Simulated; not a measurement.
# Be₃P₂: crystal structure

Be₃P₂ (space group Ia3̄, No. 206); a = 10.130 Å. The picture shows the structure after relaxing cell and atoms with PBEsol.

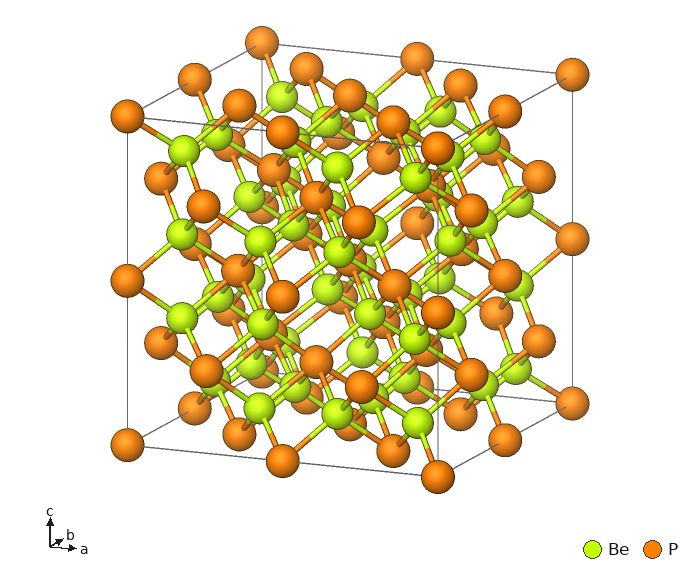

Thin lines mark the conventional cell.

Around each Be lie four P, at the corners of a tetrahedron, 2.17–2.22 Å away. The BeP₄ tetrahedra share edges and corners with one another. Each P is bound to six Be. Taken together, the bonds run through the whole crystal in three dimensions.

With 16 formula units in a cell of 1039.5 Å³ the density is 2.27 g/cm³. The run says nothing on whether this crystal structure is the stable one.

The run (cell relaxation, PBEsol, Be3P2, 40 atoms, k-mesh 4×4×4, cutoff 420 eV) took 1.7 min on 1 thread of Arm Neoverse V2, shared host.
